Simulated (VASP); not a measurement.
# MnAs: structure and properties in VASP

Aim: relax MnAs with PBE + D3(BJ) + U, compute its properties on that cell and hold them against experiment. The steps: relaxing cell and atoms (PBE + D3(BJ) + U), second relaxation, density, ELF and potential (PBE + D3(BJ) + U), band structure (PBE + D3(BJ) + U), density of states (PBE + D3(BJ) + U), optical spectrum (PBE + D3(BJ) + U) and electric field gradients (PBE + D3(BJ) + U). The start is a cell from a database of measured crystal structures.

Main program and level: VASP 6.6.1; PBE with D3(BJ), DFT+U (Mn d 3 eV), spin-polarised from a ferromagnetic start; plane waves and PAW (Mn_pv, As).

Experimental background.

For MnAs, hexagonal NiAs-type (alpha) (phase-pure powder from solid-state synthesis, 298 K), “Local Symmetry Deviation from the Average Structure of MnAs Revealed by Pair Distribution Function” (2024, pmc:11337163) gives, by synchrotron powder XRD, Rietveld: lattice constant a (a of hexagonal cell) 3.72132 ± 3e-05 Å [room-temperature average structure; PDF shows local orthorhombic distortion]; lattice constant c (c of hexagonal cell) 5.70548 ± 2e-05 Å [room-temperature average structure; PDF shows local orthorhombic distortion].

“Tunable Second-Order Structural Transition in As-Deficient MnAs” (2024, arxiv:2408.07781) quotes from earlier work for MnAs, hexagonal NiAs-type (stoichiometric single crystal from earlier work, 0 K): moment of Mn (saturation moment per Mn at 0 K, earlier single crystal) 3.4 ± 0.03 μB [literature value quoted from ref. [15]; 0 K value is necessarily extrapolated].

Report form: the programs' logs are mostly left out.

The database entry behind the starting cell differs from later determinations by our own check (0.1 to 0.3 % short, probably kX units), so it need not match the best structure at ambient conditions.

### 1. Starting point

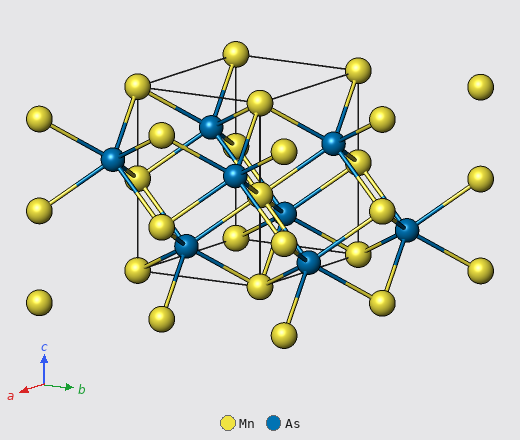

The cell as given, from a free direction (manganese yellow, arsenic blue). 2×2×1 cells are drawn. Bonds to atoms that aren't drawn are left out. Some periodic images of atoms are drawn too.

Coordinates:

```xyz
4
Lattice="3.7100 0.0000 0.0000 -1.8550 3.2130 0.0000 0.0000 0.0000 5.6910" Properties=species:S:1:pos:R:3 pbc="T T T"
Mn    0.0000    0.0000    0.0000
Mn    0.0000    0.0000    2.8455
As    0.0000    2.1420    1.4227
As    1.8550    1.0710    4.2683
```

### 2. Relaxing cell and atoms (PBE + D3(BJ) + U)

Properties are meant for the cell that this level of theory prefers, so cell and atoms are relaxed first (ISIF = 3) until forces and stress are small; EDIFFG sets the threshold. PBE, the usual starting point, adds the gradient of the density. A dispersion term adds the long-range attraction that semilocal functionals lack. D3 with Becke-Johnson damping keeps a finite attraction at short range. A Hubbard U penalises fractional filling of the localised shell, which semilocal functionals favour.

Input file INCAR:

```
SYSTEM = MnAs
PREC = Accurate
ENCUT = 400
EDIFF = 1E-06
NELM = 100
ISMEAR = 0
SIGMA = 0.05
LREAL = .FALSE.
ALGO = Normal
GGA = PE
IVDW = 12
NBANDS = 26
ISPIN = 2
MAGMOM = 4 4 0 0
LDAU = .TRUE.
LDAUTYPE = 2
LDAUL = 2 -1
LDAUU = 3 0
LDAUJ = 0 0
LDAUPRINT = 1
LASPH = .TRUE.
LMAXMIX = 4
LORBIT = 11
LWAVE = .FALSE.
LCHARG = .FALSE.
KPAR = 4
IBRION = 2
NSW = 60
ISIF = 3
EDIFFG = -0.01
```

Input file POSCAR:

```
MnAs
1.0
    3.7100000000      0.0000000000      0.0000000000
   -1.8550000000      3.2129542480      0.0000000000
    0.0000000000      0.0000000000      5.6910000000
Mn As
2 2
Direct
    0.0000000000      0.0000000000      0.0000000000
    0.0000000000      0.0000000000      0.5000000000
    0.3333333333      0.6666666667      0.2500000000
    0.6666666667      0.3333333333      0.7500000000
```

Input file KPOINTS:

```
Automatic mesh
0
Gamma
6 6 4
0 0 0
```

The projector-augmented-wave data sets are Mn_pv and As (PBE family, release 64).

Command:

```sh
$ mpirun -np 4 vasp_std
```

It took 69 s on 4 MPI ranks of Intel Xeon Platinum 8259CL at 2.50GHz (Skylake/Cascade Lake), shared host; peak memory 0.86 GiB.

The magnetic state follows from one typed start and may not be the lowest. The k-mesh is coarse for a metal. A U on the itinerant d states of such a compound is hard to justify; it moves the bands at the Fermi level and favours large moments. The run keeps the 24 symmetry operations of its start, so it cannot find a distortion of lower symmetry.

Step by step:

| step | energy less that of the first step (eV) | largest force (eV/Å) | pressure (GPa) | volume (Å³) |
| --- | --- | --- | --- | --- |
| 1 | 0.0000 | 0.0000 | 5.00 | 67.84 |
| 2 | -0.0897 | 0.0000 | -0.12 | 73.17 |
| 3 | -0.0897 | 0.0000 | -0.13 | 73.17 |
| 4 | -0.0962 | 0.0000 | -0.14 | 73.30 |
| 5 | -0.0987 | 0.0000 | -0.28 | 73.48 |
| 6 | -0.0989 | 0.0000 | -0.29 | 73.44 |
| 7 | -0.0990 | 0.0000 | 0.15 | 73.02 |
| 8 | -0.0991 | 0.0000 | -0.05 | 73.18 |

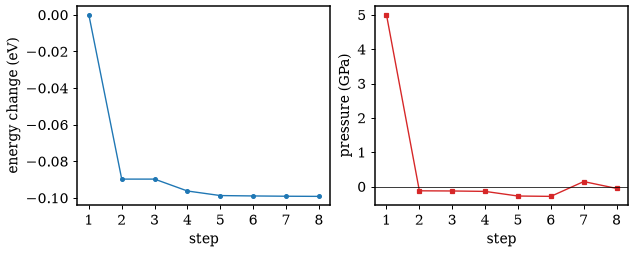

Energy and pressure along the relaxation.

| conventional cell, symmetrised | before | after | change |
| --- | --- | --- | --- |
| a (Å) | 3.710 | 3.762 | +1.4 % |
| b (Å) | 3.710 | 3.762 | +1.4 % |
| c (Å) | 5.691 | 5.971 | +4.9 % |
| volume (Å³/atom) | 16.96 | 18.30 | +7.9 % |

Final coordinates:

```xyz
4
Lattice="3.7619 0.0000 0.0000 -1.8810 3.2579 0.0000 0.0000 0.0000 5.9710" Properties=species:S:1:pos:R:3 pbc="T T T"
Mn    0.0000    0.0000    0.0000
Mn    0.0000    0.0000    2.9855
As    0.0000    2.1719    1.4928
As    1.8810    1.0860    4.4783
```

Numbers from this step:

| Property | Result |
| --- | --- |
| electrons | 36 |
| bands | 26 |
| irreducible k-points | 21 |
| symmetry operations | 24 |
| free energy (TOTEN) | -26.24 eV |
| energy at zero smearing | -26.23 eV |
| Fermi energy | 6.266 eV |
| pressure | -0.05379 GPa |
| moment of the cell, from the last line of the log | 7.992 μB |
| metallic | yes |
| SCF cycles over all ionic steps | 67 |

Spin moment in the PAW sphere by atom:

| atom | spin moment in the PAW sphere (μB) |
| --- | --- |
| Mn1 | 4.13 |
| Mn2 | 4.13 |
| As3 | -0.20 |
| As4 | -0.20 |

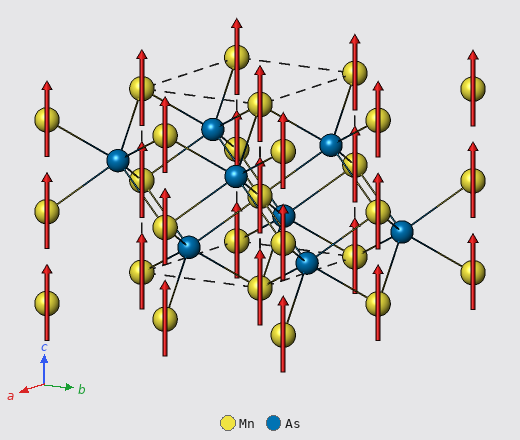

Spin moment in the PAW sphere as arrows, the longest 4.13 μB. Up and down stand for the sign. Arrows give size and sign along the axis of quantisation, drawn up and down the page. Bonds to atoms that aren't drawn are left out. 2×2×1 cells are drawn. Some periodic images of atoms are drawn too.

It ends with forces that vanish by symmetry and a pressure of -0.05 GPa. The volume lies +7.9 % from that of the database's start.

### 3. Second relaxation

The basis stayed that of the start cell while the cell moved. A rerun from the cell reached resets it; the error of the finite cutoff stays.

INCAR is that of step 2.

Input file POSCAR:

```
MnAs
1.0
    3.7619062128      0.0000000000      0.0000000000
   -1.8809531064      3.2579063469      0.0000000000
    0.0000000000      0.0000000000      5.9710216440
Mn As
2 2
Direct
    0.0000000000      0.0000000000      0.0000000000
    0.0000000000      0.0000000000      0.5000000000
    0.3333333333      0.6666666667      0.2500000000
    0.6666666667      0.3333333333      0.7500000000
```

KPOINTS is that of step 2.

Command:

```sh
$ mpirun -np 4 vasp_std
```

It took 22 s on 4 MPI ranks; peak memory 0.89 GiB; 83 s of CPU time.

Little changed from the start: no atom moved by 0.005 Å and no cell edge by 0.1 %.

Numbers from this step:

```yaml
free_energy_toten: -26.25 eV
energy_at_zero_smearing: -26.25 eV
pressure: 0.005445 GPa
moment_of_the_cell_from_the_last_line_of_the_log: 7.993 μB
scf_cycles_over_all_ionic_steps: 16
```

It ends with forces that vanish by symmetry and a pressure of 0.01 GPa. The volume moved by under 0.01 %: the run met its threshold at the first step.

### 4. Density, ELF and potential (PBE + D3(BJ) + U)

A single point on the relaxed cell gives a clean self-consistent state, with density, ELF and potential written out.

Changes to INCAR since step 3:

```diff
@@ -24,7 +24,5 @@
 LWAVE = .FALSE.
-LCHARG = .FALSE.
-KPAR = 4
-IBRION = 2
-NSW = 60
-ISIF = 3
-EDIFFG = -0.01
+LCHARG = .TRUE.
+ISIF = 2
+LELF = .TRUE.
+LVHAR = .TRUE.
```

POSCAR is that of step 3.

KPOINTS is that of step 3.

Command:

```sh
$ mpirun -np 4 vasp_std
```

Elapsed: 21 s, on 4 MPI ranks; peak memory 0.58 GiB; 80 s of CPU time.

With spin, VASP writes an ELF for each channel.

Numbers from this step:

| Property | Result |
| --- | --- |
| SCF cycles | 16 |
| bands | 28 |
| pressure | 5.95e-4 GPa |

Valence electrons inside each PAW sphere by angular momentum. Sphere charges, by row:

| atom | s (e) | p (e) | d (e) | tot (e) |
| --- | --- | --- | --- | --- |
| Mn1 | 0.277 | 6.23 | 4.925 | 11.43 |
| Mn2 | 0.277 | 6.23 | 4.925 | 11.43 |
| As3 | 1.242 | 1.534 | 0.032 | 2.807 |
| As4 | 1.242 | 1.534 | 0.032 | 2.807 |

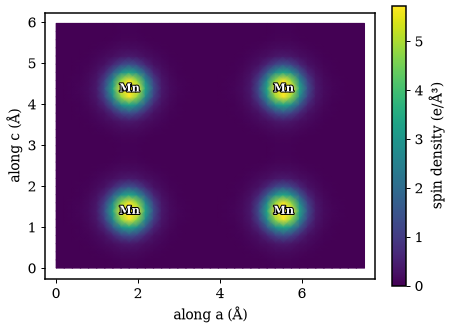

Spin density in the ac plane at fractional y = 0.000, with atoms of Mn within 0.2 Å of it. The map starts off the cell's origin, so that atoms lie inside it.

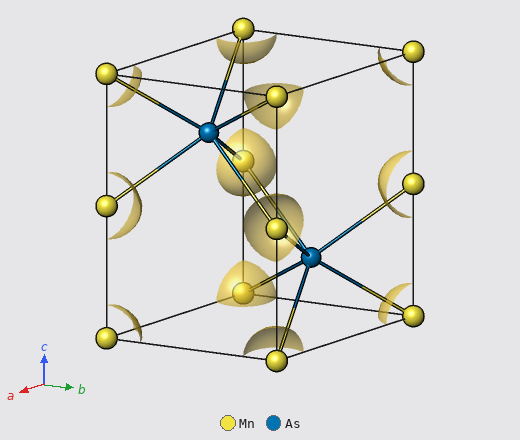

Surface of spin density = 0.57 e/Å³, which holds about 70 % of the integral of its size. Bonds to atoms that aren't drawn are left out.

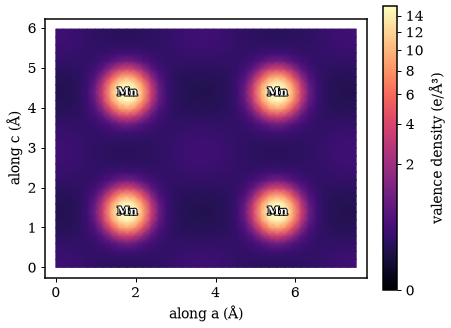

Valence density in the ac plane at fractional y = 0.000, with atoms of Mn within 0.2 Å of it. It is the smooth field of the valence electrons, not physical close to the nuclei. The map starts off the cell's origin, so that atoms lie inside it. The colour scale is stretched toward low values.

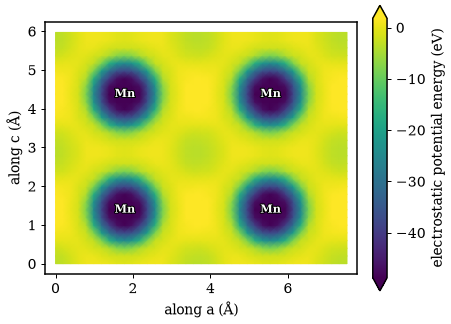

Electrostatic potential energy in the ac plane at fractional y = 0.000, with atoms of Mn within 0.2 Å of it. With pseudopotentials it is smooth inside the atoms' cores, unlike the true potential. The map starts off the cell's origin, so that atoms lie inside it.

In this run the pressure is 0.00 GPa, small enough to go on.

### 5. Band structure (PBE + D3(BJ) + U)

The mesh alone shows little of the dispersion and can miss band extrema, so KPOINTS_OPT adds a path through the symmetry points after the self-consistent cycle.

Changes to INCAR since step 4:

```diff
@@ -11,5 +11,5 @@
 IVDW = 12
-NBANDS = 26
+NBANDS = 34
 ISPIN = 2
-MAGMOM = 4 4 0 0
+MAGMOM = 4.131 4.131 -0.197 -0.197
 LDAU = .TRUE.
@@ -24,5 +24,3 @@
 LWAVE = .FALSE.
-LCHARG = .TRUE.
-ISIF = 2
-LELF = .TRUE.
-LVHAR = .TRUE.
+LCHARG = .FALSE.
+KPAR = 4
```

POSCAR is that of step 4.

KPOINTS is that of step 4.

Input file KPOINTS_OPT:

```
Line mode
16
Line-mode
Reciprocal
  0.00000000   0.00000000   0.00000000 GAMMA
  0.50000000   0.00000000   0.00000000 M

  0.50000000   0.00000000   0.00000000 M
  0.33333333   0.33333333   0.00000000 K

  0.33333333   0.33333333   0.00000000 K
  0.00000000   0.00000000   0.00000000 GAMMA

  0.00000000   0.00000000   0.00000000 GAMMA
  0.00000000   0.00000000   0.50000000 A

  0.00000000   0.00000000   0.50000000 A
  0.50000000   0.00000000   0.50000000 L

  0.50000000   0.00000000   0.50000000 L
  0.33333333   0.33333333   0.50000000 H

  0.33333333   0.33333333   0.50000000 H
  0.00000000   0.00000000   0.50000000 A

  0.50000000   0.00000000   0.50000000 L
  0.50000000   0.00000000   0.00000000 M

  0.33333333   0.33333333   0.00000000 K
  0.33333333   0.33333333   0.50000000 H
```

Command:

```sh
$ mpirun -np 4 vasp_std
```

It took 89 s on 4 MPI ranks; peak memory 1.1 GiB.

Spin-orbit coupling is off here; it would split degenerate levels.

This step gave:

```
bands    : 34
pressure : -0.006833 GPa
```

Spin up. Electronic bands along the path, in eV, zero at the Fermi level; # counts the bands kept:

| point | #11 | #12 | #13 | #14 | #15 | #16 | #17 | #18 |
| --- | --- | --- | --- | --- | --- | --- | --- | --- |
| Γ | -2.77 | 0.58 | 0.58 | 1.12 | 2.03 | 2.03 | 3.60 | 3.95 |
| M | -3.75 | -3.24 | -2.31 | -1.87 | -0.18 | 2.19 | 4.11 | 4.19 |
| K | -3.78 | -2.93 | -1.25 | -1.25 | -1.00 | -1.00 | 1.91 | 8.09 |
| Γ | -2.77 | 0.58 | 0.58 | 1.12 | 2.03 | 2.03 | 3.60 | 3.95 |
| A | -2.11 | -2.11 | 1.46 | 1.46 | 1.46 | 1.46 | 4.79 | 4.79 |
| L | -3.67 | -3.67 | -0.12 | -0.12 | 0.32 | 0.32 | 3.35 | 3.35 |
| H | -3.39 | -3.39 | -2.85 | -2.85 | 1.77 | 1.77 | 4.79 | 4.79 |
| A | -2.11 | -2.11 | 1.46 | 1.46 | 1.46 | 1.46 | 4.79 | 4.79 |
| jump to L | -3.67 | -3.67 | -0.12 | -0.12 | 0.32 | 0.32 | 3.35 | 3.35 |
| M | -3.75 | -3.24 | -2.31 | -1.87 | -0.18 | 2.19 | 4.11 | 4.19 |
| jump to K | -3.78 | -2.93 | -1.25 | -1.25 | -1.00 | -1.00 | 1.91 | 8.09 |
| H | -3.39 | -3.39 | -2.85 | -2.85 | 1.77 | 1.77 | 4.79 | 4.79 |

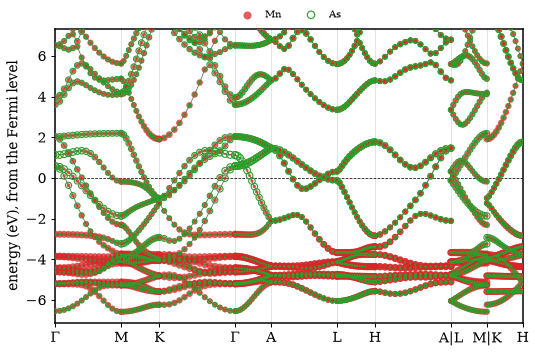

Electronic bands along the path; dots are coloured as in the legend, and their area grows with the weight.

Spin down. Electronic bands along the path, in eV, zero at the Fermi level; # counts the bands kept:

| point | #3 | #4 | #5 | #6 | #7 | #8 | #9 | #10 |
| --- | --- | --- | --- | --- | --- | --- | --- | --- |
| Γ | -2.11 | 0.17 | 0.42 | 0.42 | 0.86 | 1.09 | 1.09 | 1.11 |
| M | -3.19 | -2.73 | -2.09 | -1.89 | -0.18 | 1.59 | 1.66 | 2.13 |
| K | -3.88 | -2.82 | -2.74 | -2.74 | 1.39 | 1.88 | 1.88 | 1.88 |
| Γ | -2.11 | 0.17 | 0.42 | 0.42 | 0.86 | 1.09 | 1.09 | 1.11 |
| A | -1.35 | -1.35 | -1.35 | -1.35 | 1.64 | 1.64 | 1.64 | 1.64 |
| L | -2.07 | -2.07 | -1.98 | -1.98 | 0.91 | 0.91 | 2.21 | 2.21 |
| H | -4.30 | -4.30 | -1.81 | -1.81 | 1.53 | 1.53 | 1.87 | 1.87 |
| A | -1.35 | -1.35 | -1.35 | -1.35 | 1.64 | 1.64 | 1.64 | 1.64 |
| jump to L | -2.07 | -2.07 | -1.98 | -1.98 | 0.91 | 0.91 | 2.21 | 2.21 |
| M | -3.19 | -2.73 | -2.09 | -1.89 | -0.18 | 1.59 | 1.66 | 2.13 |
| jump to K | -3.88 | -2.82 | -2.74 | -2.74 | 1.39 | 1.88 | 1.88 | 1.88 |
| H | -4.30 | -4.30 | -1.81 | -1.81 | 1.53 | 1.53 | 1.87 | 1.87 |

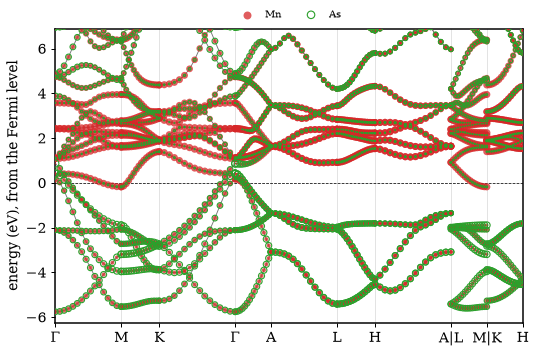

Electronic bands along the path; dots are coloured as in the legend, and their area grows with the weight.

There is no gap at this level.

### 6. Density of states (PBE + D3(BJ) + U)

Here the states are counted by energy and projected on the atoms. The mesh is finer than in the run before.

Changes to INCAR since step 5:

```diff
@@ -5,3 +5,3 @@
 NELM = 100
-ISMEAR = 0
+ISMEAR = -5
 SIGMA = 0.05
@@ -26 +26,2 @@
 KPAR = 4
+NEDOS = 2001
```

POSCAR is that of step 5.

Input file KPOINTS:

```
Automatic mesh
0
Gamma
9 9 5
0 0 0
```

Command:

```sh
$ mpirun -np 4 vasp_std
```

Run time: 40 s. Hardware: 4 MPI ranks; peak memory 1 GiB.

With tetrahedra the forces and stress of a metal are not exact derivatives of the energy.

Numbers from this step:

```yaml
scf_cycles: 17
irreducible_k_points: 36
free_energy_toten: -26.28 eV
fermi_energy: 6.353 eV
pressure: -0.1145 GPa
moment_of_the_cell_from_the_last_line_of_the_log: 7.975 μB
dos_at_the_fermi_level: 0.9816 states/eV/cell
```

The density of states has structure finer than the step of the table below, so its rows give means over 1 eV, whole bins alone (the curve runs from -12.0 to 4.73 eV). Peaks (eV: height): total down 1.7: 5.91, 2.0: 6.71, 2.1: 6.92, 2.6: 8.51; total up -5.2: 7.72, -5.0: 8.52, -4.7: 7.84, -4.2: 9.04; Mn d up -5.2: 5.76, -5.0: 6.51, -4.7: 6.04, -4.2: 8.14; Mn d down 1.7: 4.54, 2.0: 5.27, 2.1: 5.70, 2.6: 7.15; As p up -5.2: 0.423, -5.0: 0.446, 0.4: 0.486, 1.0: 0.557.

States under -12.0 eV and over 4.7 eV are left out. Density of states against energy, zero at the Fermi level; means over each step; 7 of 8 lines; values in states/eV/cell:

| energy (eV) | total down | total up | Mn d up | Mn d down | As p up | As p down | As s up |
| --- | --- | --- | --- | --- | --- | --- | --- |
| -11 | 1.50 | 1.63 | 0.0712 | 0.0261 | 0.00390 | 0.00353 | 0.914 |
| -10 | 0 | 0.00217 | 1.6e-4 | 0 | 0 | 0 | 0.00127 |
| -9 | 0 | 0 | 0 | 0 | 0 | 0 | 0 |
| -8 | 0 | 0 | 0 | 0 | 0 | 0 | 0 |
| -7 | 0 | 0.0215 | 0.00662 | 0 | 0.00306 | 0 | 2.3e-4 |
| -6 | 0.0676 | 1.64 | 0.668 | 0.00254 | 0.220 | 0.0164 | 0.0137 |
| -5 | 1.14 | 4.67 | 3.50 | 0.0473 | 0.264 | 0.288 | 0.00919 |
| -4 | 0.819 | 4.22 | 3.55 | 0.0520 | 0.116 | 0.224 | 0.0144 |
| -3 | 1.33 | 1.32 | 0.666 | 0.136 | 0.172 | 0.398 | 0.0379 |
| -2 | 2.24 | 0.907 | 0.303 | 0.499 | 0.177 | 0.702 | 0.0422 |
| -1 | 0.428 | 0.964 | 0.230 | 0.108 | 0.249 | 0.133 | 0.0406 |
| 0 | 0.308 | 1.05 | 0.220 | 0.172 | 0.314 | 0.0201 | 0.0258 |
| 1 | 1.74 | 1.16 | 0.224 | 1.24 | 0.423 | 0.0272 | 0.0156 |
| 2 | 4.10 | 0.218 | 0.0419 | 3.22 | 0.0871 | 0.0873 | 8.6e-4 |
| 3 | 2.95 | 0.240 | 0.00999 | 2.23 | 0.0197 | 0.171 | 0.00977 |
| 4 | 1.24 | 0.644 | 0.0322 | 0.735 | 0.0553 | 0.169 | 0.0298 |

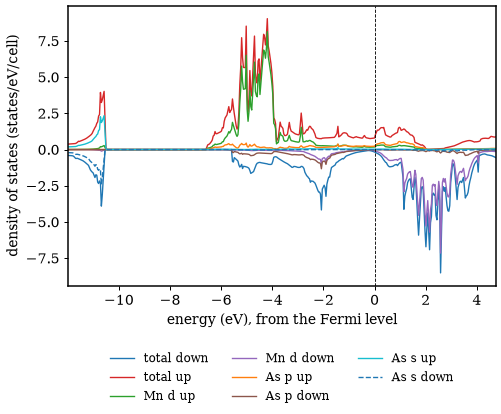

Density of states, plotted against energy. Down spins are drawn negative.

The finer mesh and the other smearing move the Fermi level by +0.09 eV from the 6×6×4 run, one measure of the sampling error in the zero of the bands above. Of the states within 0.3 eV of the Fermi level, the largest shares in the PAW spheres are Mn d 27 % and As p 26 %. The rest lies in smaller channels or between the spheres.

### 7. Optical spectrum (PBE + D3(BJ) + U)

LOPTICS sums transitions from filled to empty bands. NBANDS is raised for it.

Changes to INCAR since step 6:

```diff
@@ -5,3 +5,3 @@
 NELM = 100
-ISMEAR = -5
+ISMEAR = 0
 SIGMA = 0.05
@@ -11,3 +11,3 @@
 IVDW = 12
-NBANDS = 34
+NBANDS = 50
 ISPIN = 2
@@ -26,2 +26,4 @@
 KPAR = 4
-NEDOS = 2001
+LOPTICS = .TRUE.
+NEDOS = 1500
+CSHIFT = 0.1
```

POSCAR is that of step 6.

KPOINTS is that of step 6.

Command:

```sh
$ mpirun -np 4 vasp_std
```

Wall time 53 s (4 MPI ranks); peak memory 1.7 GiB.

(Part 1 of 2 ends here.)

[Lines on the potential files, build, host, timing and source positions are cut from VASP's logs without a mark.]

[Logs are printed without paths, hosts, clocks, repeated set-up lines and the standing remarks that a program may print on its own settings, such as how far it seeks lower states.]

[Hosts, paths, dates, database ids (printed as entryN), source tags and the programs' standing remarks are cut or masked in the printed files.]

[A measured line is paired with the nearest computed mode of its activity, which favours agreement.]

[In band tables of VASP the shares of atoms and orbitals are scaled to a sum of 1 inside the atoms' spheres.]
